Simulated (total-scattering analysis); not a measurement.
# The surroundings of an atom in amorphous Si

Amorphous Si at 300 K, in a periodic box of 500 atoms; classical molecular dynamics, modified Tersoff potential (Kumagai, Izumi, Hara and Sakai, Comput. Mater. Sci. 39, 457 (2007)). The density is 2.36 g/cm³. All curves are averages over 8.4 ps. How it was made: 500 atoms placed at random at 2.4 g/cm³, melted at 2600 K for 8 ps, cooled at 25 K/ps. So fast a quench leaves no time for crystals. Simulated quenches are so fast that they leave more atoms with five neighbours, and more rings of five, than real amorphous material has.

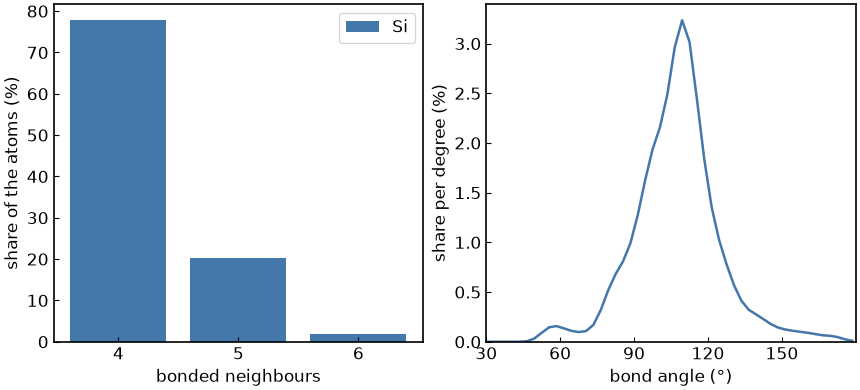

Two atoms count as bonded up to 2.94 Å for Si–Si, the first minimum of their pair function. 78 % of the Si atoms have four neighbours (4.24 on average). The angle between two bonds at an atom is most often about 110°, near the 109.5° of a regular tetrahedron. Of the rings in the network, those of five are the most common (42 %).

Run time: 3.8 min on 1 thread of AMD EPYC 7B13 (Zen 3), shared host (LAMMPS, dynamics of 82895 steps in all, Si, 500 atoms).
